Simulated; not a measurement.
# A series of single points on In

System: In (R-3m, 3 atoms in the cell).
Method: Kohn-Sham DFT of a periodic cell, PBEsol, all-electron LAPW, scalar-relativistic, no spin polarisation.

The 5 runs differ only in the geometry, by a strain of the cell at fixed fractional positions. Against run 3, the strain is εxy = η. The structure derives from a Materials Project entry.

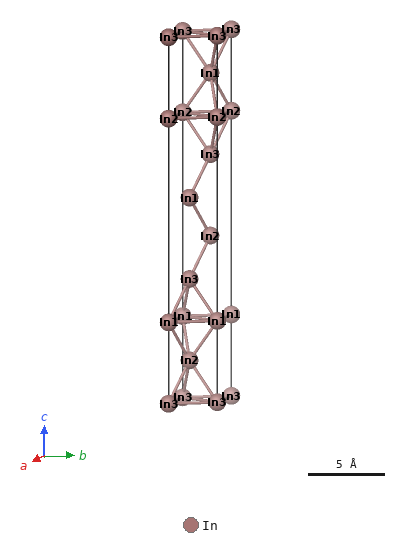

Figure 1. The structure of run 3 (ball-and-stick view of the cell 3 times as large as that of the calculation, set on its symmetry axes, seen slightly off an axis; atoms are numbered from 1 in the order of the input). An atom can appear more than once, as a periodic image.

### Input of run 3
```yaml
crystal:
  lattice:
    - [1.6696368166, 0.9639652655, 8.20746325]
    - [-1.6696368166, 0.9639652655, 8.20746325]
    - [0.0, -1.927930531, 8.20746325]
  atoms:
    - { symbol: In, position: [0.22198776, 0.22198776, 0.22198776] }
    - { symbol: In, position: [0.77801224, 0.77801224, 0.77801224] }
    - { symbol: In, position: [0.0, 0.0, 0.0] }
kpoints:
  mp_grid: { grid: [9, 9, 9] }
scf:
  occupations: { method: fermi_dirac, width: 0.05 }
hamiltonian:
  xc: pbesol
  pseudopotentials: { kind: all_electron, lapw: { basis_error: 0.002 } }
output:
  forces: true
  stress: true
  eigenvalues: true
```

Command:
```bash
dft run input.yaml --threads 2 --pin off --max-ram 8192MiB --backend cpu --events-out ev --progress --plain --runs-dir out
```

Run 2 differs from it as follows:
```diff
-    - [1.6696368166, 0.9639652655, 8.20746325]
-    - [-1.6696368166, 0.9639652655, 8.20746325]
-    - [0.0, -1.927930531, 8.20746325]
+    - [1.6599971639, 0.9472688973, 8.20746325]
+    - [-1.6792764693, 0.9806616337, 8.20746325]
+    - [0.0192793053, -1.927930531, 8.20746325]
```

### Results, with one run withheld

```tsv
run	strain parameter η (%)	free energy per atom, from the lowest run given (meV)	pressure (GPa)
1	−2.0000	0.00	−1.12
2	−1.0000	?	?
3	0.0000	1.35	−1.11
4	1.0000	0.97	−1.11
5	2.0000	0.00	−1.12
```

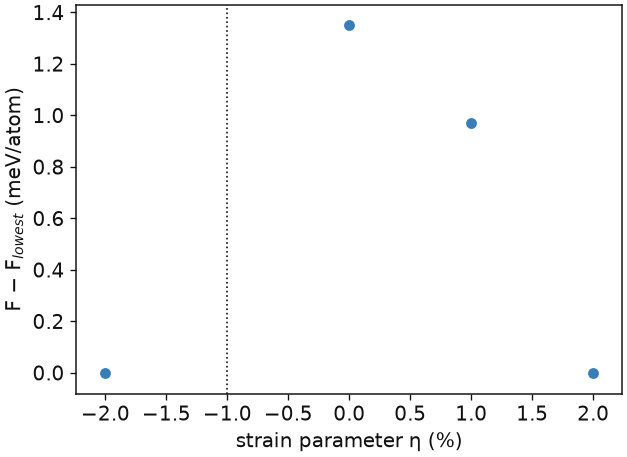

Figure 2. Free energy per atom of the runs given; the dotted line marks run 2.

Estimate the energy of run 2 from the others.

A quadratic polynomial in the coordinate, fitted to the 4 runs given, misses them by at most 0.02 meV per atom. With x = η − 0.2500, it reads F = 1.3098 − 0.16991 x − 0.33364 x² (meV per atom). At run 2 it gives 1.00 meV per atom, and the run itself gives 0.97. The fit has no minimum inside this range.

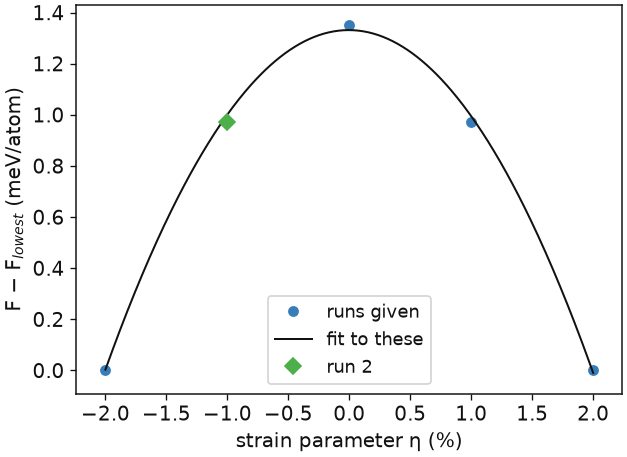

Figure 3. The fit and the withheld run.

### Output, shortened to warnings, some set-up lines, iterations and results (run 2)
```
Basis set: ecut = 157.33299071101862 eV, 355 PW (Γ), FFT grids on a1−a3, −a1+a2, a1, exchange–correlation at level 2
Symmetry: 2 space group operations
k-points: 365 of 729
Initial density: superposition of atomic densities (chi_scale 0.1, normalization cell)
[...]
SCF iter   1: F=—  HF=-479920.736004 eV  |F-HF|=—  |Δ(HF+E_count)|=         —  Δρ=5.61e-3  dr2=1.95e-2  ethr=3.07e-5  ⟨swp⟩=3.3  Hψ=97409  notcnv=0
SCF iter   2: F=—  HF=-479920.646090 eV  |F-HF|=—  |Δ(HF+E_count)|=   8.99e-2  Δρ=3.07e-3  dr2=7.58e-3  ethr=3.07e-5  ⟨swp⟩=2.0  Hψ=42797  notcnv=0
SCF iter   3: F=—  HF=-479920.638875 eV  |F-HF|=—  |Δ(HF+E_count)|=   7.21e-3  Δρ=2.06e-3  dr2=3.98e-3  ethr=1.20e-5  ⟨swp⟩=2.0  Hψ=42662  notcnv=0
SCF iter   4: F=—  HF=-479920.637658 eV  |F-HF|=—  |Δ(HF+E_count)|=   1.22e-3  Δρ=8.87e-4  dr2=9.88e-4  ethr=6.32e-6  ⟨swp⟩=2.0  Hψ=42662  notcnv=0
SCF iter   5: F=—  HF=-479920.637780 eV  |F-HF|=—  |Δ(HF+E_count)|=   1.22e-4  Δρ=2.14e-4  dr2=6.61e-5  ethr=1.05e-7  ⟨swp⟩=2.0  Hψ=71092  notcnv=0
SCF iter   6: F=—  HF=-479920.637781 eV  |F-HF|=—  |Δ(HF+E_count)|=   1.04e-6  Δρ=5.32e-5  dr2=3.74e-6  ethr=1.05e-7  ⟨swp⟩=2.0  Hψ=42663  notcnv=0
SCF iter   7: F=—  HF=-479920.637781 eV  |F-HF|=—  |Δ(HF+E_count)|=   4.51e-8  Δρ=1.72e-5  dr2=2.84e-7  ethr=5.94e-9  ⟨swp⟩=2.0  Hψ=42663  notcnv=0
SCF iter   8: F=—  HF=-479920.637781 eV  |F-HF|=—  |Δ(HF+E_count)|=   1.63e-7  Δρ=8.76e-6  dr2=2.25e-7  ethr=4.51e-10  ⟨swp⟩=2.0  Hψ=42663  notcnv=0
SCF iter   9: F=-479920.637781 eV  HF=-479920.637781 eV  |F-HF|=3.94e-8  |Δ(HF+E_count)|=   5.41e-8  Δρ=4.01e-6  dr2=4.16e-8  ethr=3.57e-10  ⟨swp⟩=2.0  Hψ=42663  notcnv=0
SCF 1 converged in 9 iterations: F = -479920.637781 eV  dr2 = 4.16e-8
SCF converged after 9 iterations
Free energy (F): -479920.637781 eV
Harris-Foulkes:  -479920.637781 eV  (|F-HF|=3.94e-8)
Internal energy: -479920.623529 eV  (E = F + TS)
E sigma→0 (E₀):  -479920.630655 eV
Entropy (-TS):   -0.014252 eV (-4.751 meV/atom)
Fermi energy:    13.206360 eV
--- Per-component energies (eV) ---
  E_band       = -1654.325344
  E_kinetic    = 503692.197123
  E_xc         = -12837.973251
  E_electrostatic = -970774.847401  (all electrons and nuclei)
  E_smearing   = -0.014252  (= −TS)
  E_closure    = 0.000000  (closes the sum)
  E_atoms      = -479911.786467  (free atoms, spherical and without spin; not in F)
  Σ components = -479920.637781   (vs F -479920.637781, Δ=0.00e0)
  Basis errors (estimates in eV, not in F): energy 4.3e-4 per atom: plane waves 4.2e-4 (2.2e-4 summed), levels above the bands 7.5e-48, relativity 1.6e-8, radial functions 6.6e-6, core shells 5.9e-10; eigenvalues (radial functions only) 1.1e-5; not estimated: angular momenta, meshes, grids; target …
--- Forces (eV/Å), atoms counted from 1 ---
  atom   1  In    -0.00832564     0.00090927    -0.02570686
  atom   2  In     0.00832564    -0.00090927     0.02570686
  atom   3  In     0.00000000     0.00000000     0.00000000
  max |Σ_I F_I| component: 0.00e0 eV/Å
--- Stress (GPa, compression-positive) ---
       -0.955552      -0.223070      -0.039235
       -0.223070      -0.919762       0.033737
       -0.039235       0.033737      -1.467272
  P = ⅓ Tr σ = -1.1142 GPa (-11.142 kbar)
```

Cost: 5 timed runs behind this (PBEsol single point; inputs of 3 atoms) took 17 to 73 s of wall time each (median 72 s), on 2 threads of Arm Neoverse V2. The hosts were shared with other jobs. The program was a development build.
